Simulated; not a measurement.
# A test for a periodic distortion in a T-TaSe2 monolayer in a cell of 4 units

Aim: test whether a periodic distortion survives relaxation in a T-TaSe2 monolayer in a cell of 4 units, and see what it does to the bands. Spin–orbit coupling is left out of the bands unless a step names it.

Method: DFT, PBEsol, plane-wave PAW, default files, scalar-relativistic.

## (1) The structure

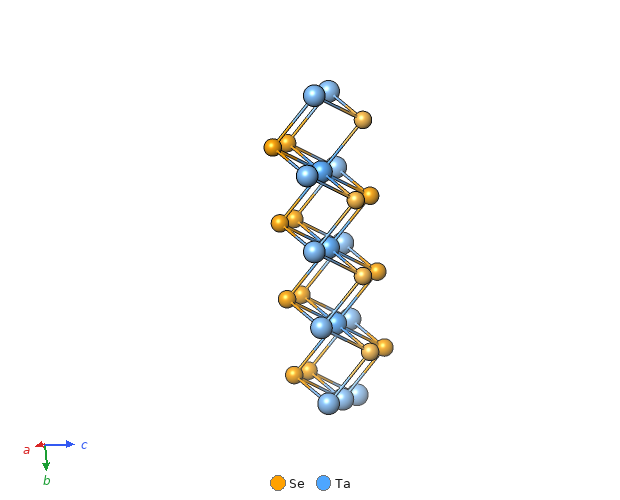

Start, viewed from the side, with the c axis across the page; selenium orange, tantalum blue. 1×3×1 cells are drawn. Some periodic images of atoms are drawn too.

The cell holds 3 atoms: 2 Se and 1 Ta. Its edges and angles: a = 3.437 Å, b = 3.437 Å, c = 18.202 Å, α = 90.0°, β = 90.0°, γ = 120.0°. It derives from TaSe2. How the cell was made: sheets cut from a layered crystal; 1 sheet. Regions: L1, 1 atom (1 Se); L2, 1 atom (1 Ta); L3, 1 atom (1 Se). Vacuum lies along c.

Structure file:

```cif
data_structure
_symmetry_space_group_name_H-M 'P 1'
_symmetry_Int_Tables_number 1
_cell_length_a 3.4370
_cell_length_b 3.4370
_cell_length_c 18.2017
_cell_angle_alpha 90.000
_cell_angle_beta 90.000
_cell_angle_gamma 120.000
_cell_volume 186.21
loop_
_atom_site_label
_atom_site_type_symbol
_atom_site_fract_x
_atom_site_fract_y
_atom_site_fract_z
_atom_site_occupancy
Se1 Se 0.33333 0.66667 0.58795 1
Ta2 Ta 0.66667 0.33333 0.50000 1
Se3 Se 0.00000 0.00000 0.41205 1
```

## (2) The plain sheet

The plain sheet, as typed and not relaxed, is the reference.

The input, input.yaml:

```yaml
crystal:
  lattice:
    - [3.437, 0.0, 0.0]
    - [-1.7185, 2.976529313, 0.0]
    - [0.0, 0.0, 18.2016666666]
  atoms:
    - { symbol: Se, position: [0.333333333, 0.666666667, 0.587949821] }
    - { symbol: Ta, position: [0.666666667, 0.333333333, 0.5] }
    - { symbol: Se, position: [0.0, 0.0, 0.412050179] }
kpoints:
  mp_grid: { grid: [18, 18, 1] }
  band_path:
    path:
      - [0.3333333333333, 0.3333333333333, 0.0]
      - [0.0, 0.0, 0.0]
      - [0.5, 0.0, 0.0]
      - [0.3333333333333, 0.3333333333333, 0.0]
    npoints: 20
scf:
  occupations: { method: fermi_dirac, width: 0.02 }
  n_extra_bands: 8
hamiltonian:
  xc: pbesol
  pseudopotentials: { kind: paw }
output:
  forces: true
  write_potential: true
  volumetric_format: []
  dos:
    projected: true
    de: 0.05
    e_range: [-30, 12]
    method: { smearing: { sigma: 0.08, scheme: gaussian } }
  fatbands: true
```

Started as:

```
$ dft run input.yaml --threads 4 --pin off --max-ram 14336MiB --backend cpu --events-out ev --progress --plain --runs-dir out
```

Numbers of over 12 decimals in the logs are rounded to 6 here.

The program printed:

```text
scf.n_extra_bands = 8 over 23 filled bands (N_el = 45.0): the run solves 31 bands
Engine: dft, aarch64-unknown-linux-gnu
Pseudopotentials: kind: paw
Pseudopotential: Se, paw, valence charge 16, recommended cutoff 420 eV (normal), Se.paw
Pseudopotential: Ta, paw, valence charge 13, recommended cutoff 420 eV (normal), Ta.paw
Functional definition: PBEsol
  exchange = pbesol_x
  correlation = pbesol_c
Crystal: 3 atoms, lattice volume = 186.209 Å³
Basis set: ecut = 420 eV, 3589 PW (Γ), exchange–correlation on 48×48×250 points (8 copies of the dense FFT grid, shifted against one another)
Bands: 31, of which v1, the nominal top of the filled ones, is band 23 counted from 1 (22 counted from 0)
Symmetry: 12 space group operations
Space group: P-3m1 (ITA 164), of the structure as read, at distance tolerance 5.7e-5 Å
k-points: 37 of 324
Non-local potential: Se, projectors of the file, l = 0: 2, l = 1: 2, l = 2: 3, l = 3: 1
Non-local potential: Ta, projectors of the file, l = 0: 3, l = 1: 2, l = 2: 2, l = 3: 1
PAW form: soft (Blöchl's): semilocal exchange-correlation on the pseudo side does not see the compensation charge
PAW frozen core: Se, regenerated for the run's functional, and the local potential with it (the file was generated under x = pbe(κ = 0.804, μ = 0.219515), c = pbe(β = 0.066725))
PAW frozen core: Ta, regenerated for the run's functional, and the local potential with it (the file was generated under x = pbe(κ = 0.804, μ = 0.219515), c = pbe(β = 0.066725))
PAW one-centre angular grid: Se, 590 points (default); XC on 64 Gauss nodes
PAW one-centre angular grid: Ta, 590 points (default); XC on 64 Gauss nodes
Initial density: superposition of atomic densities (neutral atoms: chi_scale 0, normalization atom), corrected by the library's trained network
Initial wavefunctions: pseudopotential atomic-orbital guess
Functional: x = pbesol(κ = 0.804, μ = 0.123457), c = pbesol(β = 0.046)
SCF iter   1: F=—  HF=-20657.244882 eV  |F-HF|=—  |Δ(HF+E_count)|=         —  Δρ=2.18e-3  dr2=2.64e-2  ethr=1.77e-3  ⟨swp⟩=8.9  Hψ=5817  notcnv=0
preconditioner: auto → LDOS  [metal: Δε(μ)=0.044 eV  Ē_g=10.258 eV  σ=0.020 eV  W_gap=0.41  n_scr=30 (ndim 8)  ℏωp=11.2 eV  f_vac=0.641  D(μ)=1.23/eV (n_scr^D=6)  β→1.0]
SCF iter   2: F=—  HF=-20657.241912 eV  |F-HF|=—  |Δ(HF+E_count)|=   2.97e-3  Δρ=1.25e-3  dr2=8.95e-3  ethr=5.87e-5  ⟨swp⟩=4.0  Hψ=2835  notcnv=0  defer=108
SCF iter   3: F=—  HF=-20657.240151 eV  |F-HF|=—  |Δ(HF+E_count)|=   1.76e-3  Δρ=3.24e-4  dr2=7.40e-4  ethr=1.99e-5  ⟨swp⟩=2.2  Hψ=2025  notcnv=0  defer=108
SCF iter   4: F=—  HF=-20657.240028 eV  |F-HF|=—  |Δ(HF+E_count)|=   1.23e-4  Δρ=5.56e-5  dr2=8.31e-6  ethr=1.64e-6  ⟨swp⟩=2.1  Hψ=1377  notcnv=0  defer=108
SCF iter   5: F=—  HF=-20657.239932 eV  |F-HF|=—  |Δ(HF+E_count)|=   9.64e-5  Δρ=1.40e-5  dr2=8.16e-7  ethr=1.85e-8  ⟨swp⟩=2.5  Hψ=1955  notcnv=0  defer=108
SCF iter   6: F=-20657.239932 eV  HF=-20657.239932 eV  |F-HF|=1.11e-7  |Δ(HF+E_count)|=   6.76e-9  Δρ=4.04e-6  dr2=2.17e-8  ethr=2.22e-10  ⟨swp⟩=18.5  Hψ=9868  notcnv=0
SCF 1 converged in 6 iterations: F = -20657.239932 eV  dr2 = 2.17e-8
  Residual-converged pass: ⟨swp⟩=1.0  Hψ=1295  notcnv=0  max |occ|·‖R‖ = 7.1e-9 eV (tolerance 1.0e-8 eV)  dr2=2.17e-8  dr2_onsite=1.28e-9  max |Δocc| = 9.9e-11
  greatest PAW one-centre occupation: 1.000 electrons in one spin orbital (limit 2), on the Se atom at site 2 (counted from 0), in its partial waves of l = 2
NSCF: frozen V_eff on 61 k-points
WARN: The input density's exchange-correlation potential varies sharply where the density is thin. Do not read a vacuum level from v_tot or v_xc, or from such a field of the output density. On a cell that repeats whose density bears no net charge and no dipole along the vacuum's axis use v_es (v_loc + v_h of the components); under efield.dipole_correction with no amplitude use v_es + v_field, which holds any external [...]
SCF converged after 6 iterations
Free energy (F): -20657.239932 eV
Harris-Foulkes:  -20657.239932 eV  (|F-HF|=1.11e-7)
Internal energy: -20657.238443 eV  (E = F + TS)
E sigma→0 (E₀):  -20657.239187 eV
Entropy (-TS):   -0.001489 eV (-0.496 meV/atom)
Fermi energy:    1.097021 eV
--- Per-component energies (eV) ---
  E_band       = -1354.954365
  E_kinetic    = 606.606019
  E_local      = -33897.686082  (includes V_loc(G=0)·N_el)
  E_nonlocal   = -1168.305191
  E_hartree    = 16592.780208
  E_xc         = -425.248432
  E_vxc        = -402.008056  (∫ρ·V_xc dr)
  E_paw        = -12007.999110  (= ΣΔE_a)
  E_vpaw       = 320.875253  (= ΣTr[D̂ρ^β])
  E_aug_tail   = -0.001027  (compensation charges beyond the density's cutoff)
  E_ewald      = 9640.384625
  E_core_change = 2.230547  (= ΣΔE_core)
  E_smearing   = -0.001489  (= −TS)
  E_closure    = 0.000000  (closes the sum)
  Σ components = -20657.239932   (vs F -20657.239932, Δ=0.00e0)
--- Forces (eV/Å), atoms counted from 1 ---
  atom   1  Se     0.00000000     0.00000000     0.76703228
  atom   2  Ta    -0.00000000     0.00000000     0.00000000
  atom   3  Se    -0.00000000    -0.00000000    -0.76703228
  max |Σ_I F_I| component: 1.11e-16 eV/Å
--- Band table (eV; the first three rows and the last of 37) ---
  k-point 0: bands = [... 19 lower, -1.3703, 1.0543, 1.0543, 1.2263, 1.2263, 1.3105, 5.0802, 5.4131, ... 4 higher]
  k-point 1: bands = [... 19 lower, -1.1880, 0.4019, 0.6418, 1.2468, 1.6407, 1.6834, 5.0875, 5.2090, ... 4 higher]
  k-point 2: bands = [... 19 lower, -0.9254, -0.4846, 0.1960, 1.1480, 2.0215, 2.0885, 4.6023, 5.3108, ... 4 higher]
  k-point 36: bands = [... 19 lower, -2.3104, -2.3104, -2.3103, 2.4242, 2.6902, 2.6902, 5.3191, 5.3191, ... 4 higher]
```

It took 13 s on 4 threads of Arm Neoverse N1, shared host; peak memory 0.58 GiB.

Numbers from this step:

```yaml
free_energy: -20657.2399 eV
energy_at_zero_smearing: -20657.2392 eV
smearing_term_ts: 0.001489 eV
fermi_energy: 1.097 eV
symmetry_operations: 12
zero_of_energy: Fermi level
share_of_occupied_states_in_no_projected_shell: 0.0103 of the occupied states in the window
dos_at_the_fermi_level: 1.485 states/eV/cell
work_function_upper_face: 4.687 eV
work_function_lower_face: 4.687 eV
```

The electronic bands at the labelled points (eV, zero at the Fermi level; # counts the bands kept):

```csv
point,#2,#3,#4,#5,#6,#7,#8
K,-5.13,-3.41,-3.41,-3.41,1.33,1.59,1.59
Γ,-3.36,-2.47,-0.04,-0.04,0.13,0.13,0.21
M,-4.15,-3.49,-2.65,-1.53,-1.12,2.29,2.83
K,-5.13,-3.41,-3.41,-3.41,1.33,1.59,1.59
```

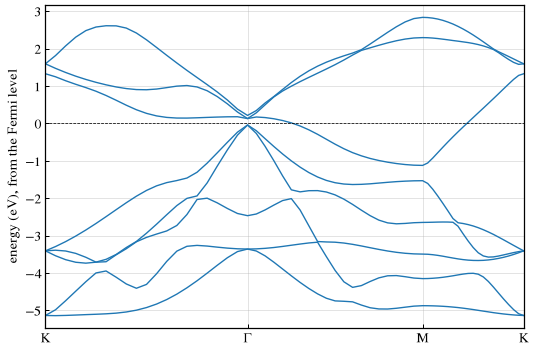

Electronic bands along the path.

Maxima picked by a test of local sharpness, so broad peaks and shoulders can be missing; peaks within 0.45 eV of a curve's cut are left out. Valence peaks, by row:

```csv
photon energy (eV),binding energy (eV),height (% of the maximum within 13 eV),main shell,its share (%)
21.2,5,79.8,Se 4p,61.73
21.2,4,72.37,Ta 5d,50.75
21.2,3.45,100,Ta 5d,54.14
21.2,2.65,61.5,Se 4p,71.08
21.2,2,50.98,Se 4p,69.92
21.2,0.65,31.78,Ta 5d,74.79
21.2,0.2,35.55,Ta 5d,79.33
60,13.35,105.5,Se 4s,73.62
60,5,70.97,Ta 5d,55.27
60,4,71.44,Ta 5d,66.39
60,3.45,100,Ta 5d,69.92
60,2.65,51.04,Se 4p,51.64
60,2,42.25,Se 4p,50.87
60,0.6,36,Ta 5d,85.96
60,0.2,41.13,Ta 5d,88.55
600,13.35,122.6,Se 4s,87.25
600,4.95,88.14,Se 4p,75.12
600,4,74.52,Se 4p,63.6
600,3.5,100,Se 4p,62.44
600,2.65,72.22,Se 4p,80.69
600,2,58.76,Se 4p,80.87
600,0.65,26.39,Ta 5d,57.56
600,0.2,28.2,Ta 5d,63.94
1487,13.35,126.4,Se 4s,84.09
1487,5,82.56,Se 4p,64.38
1487,4,73.77,Se 4p,51.99
1487,3.5,100,Se 4p,50.53
1487,2.65,65.13,Se 4p,72.41
1487,2,53.16,Se 4p,72.34
1487,0.65,29.71,Ta 5d,69.04
1487,0.2,32.68,Ta 5d,74.48
5950,13.35,146.6,Se 4s,90.13
5950,5,51.6,Se 4p,56.75
5950,4,47.62,Ta 5d,45.47
5950,3.5,63.89,Ta 5d,48.88
5950,2.65,39.97,Se 4p,64.99
5950,2,32.2,Se 4p,65.79
5950,0.65,19.56,Ta 5d,71.65
5950,0.2,21.6,Ta 5d,76.99
```

From the Fermi level. Table of planar mean, electrostatic potential by z:

```csv
z (Å),"planar mean, electrostatic potential (eV)"
0,4.69
2,4.69
4,4.69
6,4.16
8,-5.97
10,-6.78
12,3.69
14,4.68
16,4.69
18,4.69
```

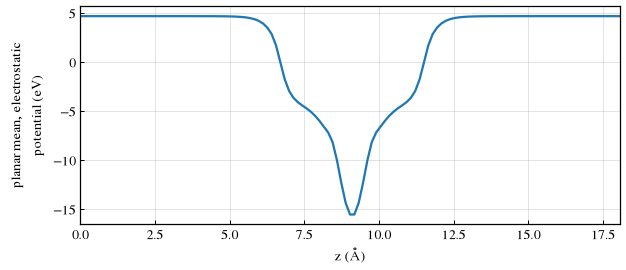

Planar mean, electrostatic potential, plotted against z.

Recipe: projected DOS times atomic cross section and asymmetry factor (linear light, 54.7° from the polarisation), occupied states only, Fermi edge at 300 K, a Lorentzian width of 0.1 eV growing by 0 eV per eV of binding energy, and a resolution of 0.3 eV. Each atom is damped by exp[−depth/(λ cos θ)], θ = 75° from the normal, λ from the universal curve. The files freeze Ta 4f, so the spectra stop above those lines. Curves are cut 10 eV under the photon energy, above any shell that the free atom's threshold puts out of reach, or at the lower edge of the window: 11.2 eV at 21.2 eV, 16.6 eV at 60 eV, 16.6 eV at 600 eV, 16.6 eV at 1486.7 eV and 16.6 eV at 5950 eV. Matrix elements of the solid and inelastic losses aren't modelled, nor non-dipole terms, which matter above 3 keV.

Share of each shell in the spectrum's area (%), by photon energy:

```csv
shell,21.2 eV,60 eV,600 eV,1486.7 eV,5950 eV
Se 4s,0.0,21.6,26.4,26.6,41.8
Se 4p,52.4,25.1,49.4,40.4,28.2
Ta 6s,0.0,0.2,0.7,0.9,2.2
Ta 5d,47.5,53.0,23.3,31.9,27.6
```

Cross sections used, in Mb an electron:

```csv
shell,21.2 eV,60 eV,600 eV,1486.7 eV,5950 eV
Se 4s,-,0.091,0.0052,0.0011,6.6e-5
Se 4p,2.0,0.044,0.0041,6.9e-4,1.9e-5
Ta 6s,0.025,0.013,9.1e-4,2.3e-4,2.0e-5
Ta 5d,5.2,0.43,0.0046,0.0012,4.0e-5
```

At the Fermi level the DOS is 1.49 states/eV a cell, and on the broadened curves Ta 5d holds 71 % of the total there.

(Part 1 of 4 ends here.)

[Logs are printed without paths, hosts, clocks, repeated set-up lines and the standing remarks that a program may print on its own settings, such as how far it seeks lower states.]

[Hosts, paths, dates, database ids (printed as entryN), source tags and the programs' standing remarks are cut or masked in the printed files.]

[Maps of the electrostatic potential energy from the program leave out the sawtooth potential of an applied field or a dipole correction, so their vacuum need not be flat; work functions include it.]
